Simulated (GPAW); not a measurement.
## BN (Qingsongite): changed settings of a GW run in GPAW

A base run on BN (Qingsongite), then changed inputs.

Method: PBE and many-body steps on it, plane waves, in GPAW 26.7.0.

## Step 1: The structure

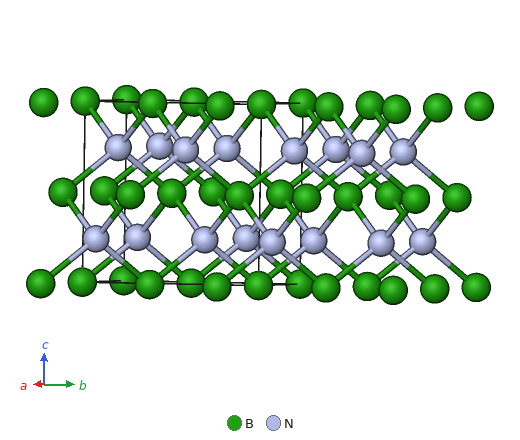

Start, viewed slightly off an axis; boron green, nitrogen light blue. 2×2×1 cells are drawn. This picture shows the conventional cell, with its axes. Bonds to atoms that aren't drawn are left out. Some periodic images of atoms are drawn too.

As a file:

```xyz
2
Lattice="0.0000 1.8075 1.8075 1.8075 0.0000 1.8075 1.8075 1.8075 0.0000" Properties=species:S:1:pos:R:3 pbc="T T T"
B     0.0000    0.0000    0.0000
N     0.9037    0.9038    0.9037
```

The cell and positions come from the Crystallography Open Database and are kept as given unless a step says otherwise.

## Step 2: Base

This step: GPAW 26.7.0; G0W0 on PBE, plane waves, PAW.

G0W0 replaces the xc potential by the self-energy, built once from these orbitals. Only a window of levels is corrected, while the sums run over the empty bands that the input names.

File run.py:

```python
import json
import numpy as np
from gpaw.mpi import world
from gpaw.response.g0w0 import G0W0

gw = G0W0('full.gpw',
    filename='gw',
    kpts=[0, 24],
    bands=(2, 6),
    ecut=105,
    nbands=28,
    integrate_gamma='WS',
    ppa=True)
gw.calculate()
res = {mode: {k: v for k, v in r.items() if k != 'sigma_eskwn'}
       for mode, r in gw.all_results.items()}

if world.rank == 0:
    with open('result.json', 'w') as f:
        json.dump(res, f, default=lambda x: x.tolist())
```

Started as:

```console
$ mpirun -n 4 gpaw python run.py
```

Numbers of over 12 decimals in the logs are rounded to 6 here.

What it wrote:

```text
Using integrator: PointIntegrator
FrequencyGridDescriptor(from 0.000+0.000j to 0.000+27.211j eV, 2 points)
Nonperiodic BCs:  [False False False]
Using integrator: PointIntegrator
FrequencyGridDescriptor(from 0.000+0.000j to 0.000+27.211j eV, 2 points)
Nonperiodic BCs:  [False False False]
  ___  _ _ _
 |   || | | |
 | | || | | |
 |__ ||_____|
 |___|

BZ k-points: Symmetries present (total): 24

  [... matrices ...]
512 k-points: 8 x 8 x 8 Monkhorst-Pack grid + [1/16,1/16,1/16]
29 k-points in the irreducible part of the Brillouin zone
       k-points in crystal coordinates                weights
   0:     0.00000000    0.00000000    0.00000000          1/512
   1:     0.12500000    0.12500000    0.00000000          6/512
   2:     0.12500000    0.12500000    0.12500000          8/512
   3:     0.25000000    0.12500000    0.12500000         12/512
   4:     0.25000000    0.25000000    0.00000000          6/512
   5:     0.25000000    0.25000000    0.12500000         24/512
   6:     0.25000000    0.25000000    0.25000000          8/512
   7:     0.37500000    0.25000000   -0.37500000         24/512
   8:     0.37500000    0.25000000    0.12500000         24/512
   9:     0.37500000    0.25000000    0.25000000         24/512
          ...
  28:     0.50000000    0.50000000    0.50000000          4/512

Distributing spins, k-points and bands (1 x 2 x 4) over 4 processes
Number of blocks: 1

Quasi particle states:
k-points (IBZ indices): [0, 24]
Band range: (2, 6)
  [... matrices ...]
Computational parameters:
Plane wave cut-off: 105 eV
Number of bands: 28
Coulomb cutoff: None
Broadening: 0.1 eV

fxc modes: GW
Kernel: RPA
Using Godby-Needs plasmon-pole approximation:
  Fitting energy: i*E0, E0 = 1.000 Hartree
Summing all q:

Calculating screened Coulomb potential
No Coulomb truncation
FrequencyGridDescriptor(from 0.000+0.000j to 0.000+27.211j eV, 2 points)
Removing empty qpoint cache files...

Calculating chi0 body with:
    Ground state adapter containing:
    Number of spins: 1
    Number of kpoints: 512
    Number of irreducible kpoints: 29
    Number of completely occupied states: 4
    Number of partially occupied states: 4
    Occupied states memory: 0.205994 M / cpu

    Linear response parametrization:
    q_c: [0.0, 0.0, 0.0]
    Number of frequency points: 2
    Planewave cutoff: 105.0
    Number of bands: 28
    Number of planewaves: 27
    Broadening (eta): 1e-06
    comm.size: 4
    kncomm.size: 4
    blockcomm.size: 1

    Memory estimate of potentially large arrays:
        chi0_wGG: 0.022247 M / cpu
Integrating chi0 body.

Symmetries of q_c:
    Direct symmetries (Uq -> q): 24
    Indirect symmetries (TUq -> q): 24
In total 48 allowed symmetries.

  [... matrices ...]
29 groups of equivalent kpoints. 94.3359375% reduction.

Integral kind: response function
Integrating chi0 head and wings.

Symmetries of q_c:
    Direct symmetries (Uq -> q): 24
    Indirect symmetries (TUq -> q): 24
In total 48 allowed symmetries.

  [... matrices ...]
29 groups of equivalent kpoints. 94.3359375% reduction.

Integral kind: response function wings

Calculating chi0 body with:
    Ground state adapter containing:
    Number of spins: 1
    Number of kpoints: 512
    Number of irreducible kpoints: 29
    Number of completely occupied states: 4
    Number of partially occupied states: 4
    Occupied states memory: 0.205994 M / cpu

[... the further q-points ...]

Results:
f:      Occupation numbers
eps:     KS-eigenvalues [eV]
vxc:     KS vxc [eV]
exx:     Exact exchange [eV]
sigma:   Self-energies [eV]
dsigma:  Self-energy derivatives
Z:       Renormalization factors
qp:      QP-energies [eV]

k-point 0 (0): (0.000, 0.000, 0.000)                GW
band       f     eps     vxc     exx   sigma  dsigma       Z      qp
                                                                   GW
   2   1.000  10.095 -19.276 -22.790   3.045  -0.203   0.831   9.705
   3   1.000  10.095 -19.276 -22.790   3.045  -0.203   0.831   9.705
   4   0.000  18.923 -14.662  -7.966  -4.789  -0.183   0.845  20.534
   5   0.000  18.923 -14.662  -7.966  -4.789  -0.183   0.845  20.534

k-point 1 (24): (0.500, 0.500, 0.000)                GW
band       f     eps     vxc     exx   sigma  dsigma       Z      qp
                                                                   GW
   2   1.000   5.196 -17.087 -22.204   3.933  -0.221   0.819   4.226
   3   1.000   5.196 -17.087 -22.204   3.933  -0.221   0.819   4.226
   4   0.000  14.552 -13.270  -8.053  -4.145  -0.167   0.857  15.471
   5   0.000  19.330 -13.926  -7.948  -4.650  -0.173   0.853  20.462
```

Wall time 22 s (4 MPI ranks of Intel Xeon Platinum 8488C (Sapphire Rapids), shared host); peak memory 1.1 GiB; 88 s of CPU time.

This step gave:

```yaml
g0w0_gap_on_the_points_computed: 5.766 eV
least_direct_g0w0_gap_on_the_computed_points: 10.83 eV
z_at_the_valence_top: 0.8309
z_at_the_conduction_bottom: 0.8566
starting_gap_on_the_mesh: 4.457 eV
k_of_the_valence_top: 0, 0, 0
k_of_the_conduction_bottom: 0.5, 0.5, 0
```

The gap on the mesh goes from 4.46 eV to 5.77 eV, a correction of +1.31 eV.

## Step 3: More bands than the file holds

run.py: that of step 2 with these lines changed.

```diff
@@ -9,4 +9,4 @@
     bands=(2, 6),
-    ecut=105,
-    nbands=28,
+    ecut=140,
+    nbands=555,
     integrate_gamma='WS',
```

Started as:

```console
$ mpirun -n 4 gpaw python run.py
```

What it wrote:

```text
Using integrator: PointIntegrator
FrequencyGridDescriptor(from 0.000+0.000j to 0.000+27.211j eV, 2 points)
Nonperiodic BCs:  [False False False]
Using integrator: PointIntegrator
FrequencyGridDescriptor(from 0.000+0.000j to 0.000+27.211j eV, 2 points)
Nonperiodic BCs:  [False False False]
  ___  _ _ _
 |   || | | |
 | | || | | |
 |__ ||_____|
 |___|

BZ k-points: Symmetries present (total): 24

  [... matrices ...]
512 k-points: 8 x 8 x 8 Monkhorst-Pack grid + [1/16,1/16,1/16]
29 k-points in the irreducible part of the Brillouin zone
       k-points in crystal coordinates                weights
   0:     0.00000000    0.00000000    0.00000000          1/512
   1:     0.12500000    0.12500000    0.00000000          6/512
   2:     0.12500000    0.12500000    0.12500000          8/512
[...]
9:     0.37500000    0.25000000    0.25000000         24/512
          ...
  28:     0.50000000    0.50000000    0.50000000          4/512

Distributing spins, k-points and bands (1 x 2 x 4) over 4 processes
Number of blocks: 1

Quasi particle states:
k-points (IBZ indices): [0, 24]
Band range: (2, 6)
  [... matrices ...]
Computational parameters:
Plane wave cut-off: 140 eV
Number of bands: 555
Coulomb cutoff: None
Broadening: 0.1 eV

fxc modes: GW
Kernel: RPA
Using Godby-Needs plasmon-pole approximation:
  Fitting energy: i*E0, E0 = 1.000 Hartree
Summing all q:

Calculating screened Coulomb potential
No Coulomb truncation
FrequencyGridDescriptor(from 0.000+0.000j to 0.000+27.211j eV, 2 points)
Removing empty qpoint cache files...

Calculating chi0 body with:
    Ground state adapter containing:
    Number of spins: 1
    Number of kpoints: 512
    Number of irreducible kpoints: 29
    Number of completely occupied states: 4
    Number of partially occupied states: 4
    Occupied states memory: 0.205994 M / cpu

    Linear response parametrization:
    q_c: [0.0, 0.0, 0.0]
    Number of frequency points: 2
    Planewave cutoff: 140.0
    Number of bands: 555
    Number of planewaves: 59
    Broadening (eta): 1e-06
    comm.size: 4
    kncomm.size: 4
    blockcomm.size: 1

    Memory estimate of potentially large arrays:
        chi0_wGG: 0.106232 M / cpu
Integrating chi0 body.

Symmetries of q_c:
    Direct symmetries (Uq -> q): 24
    Indirect symmetries (TUq -> q): 24
In total 48 allowed symmetries.

  [... matrices ...]
29 groups of equivalent kpoints. 94.3359375% reduction.

Integral kind: response function

--- the script ended with ---
AssertionError: Increase GS-nbands or decrease chi0-nbands!
```

The job ended after 13 s (4 MPI ranks; peak memory 0.85 GiB).

The run stopped with an error after 13 s.

The program's words: AssertionError: Increase GS-nbands or decrease chi0-nbands!

The fault put into this input: more bands than the file holds.

## Step 4: Side by side

Times are wall times on 4 MPI ranks of Intel Xeon Platinum 8488C (Sapphire Rapids), shared host, good to a factor of about two.

| run | mesh | bands | screening cutoff (eV) | DFT gap (eV) | gap on the mesh (eV) | direct (eV) | time |
| --- | --- | --- | --- | --- | --- | --- | --- |
| base | 8×8×8 | 28 | 105 | 4.457 | 5.766 | 10.829 | 22 s |

## Step 5: Outcome

```yaml
base: 5.766 eV
known_limits: not at the basis limit
```

Bands and cutoff are finite, so the gap is not at the basis limit. The miss can reach some tenths of an eV and take either sign; the mesh is an error of its own. These stock PAW sets were not made for GW. In the G0W0 run levels were corrected at 2 k points alone, so a gap called «on the mesh» is the least over those, and an edge elsewhere would be missed.

[Paths, hosts, dates, memory and timing lines, banners, echoed tables and standing remarks are left out of the program output.]

[Logs are printed without paths, hosts, clocks, repeated set-up lines and the standing remarks that a program may print on its own settings, such as how far it seeks lower states.]

[Runs of the session that timed out or met a known fault of the program may be left out.]

[Hosts, paths, dates, database ids (printed as entryN), source tags and the programs' standing remarks are cut or masked in the printed files.]
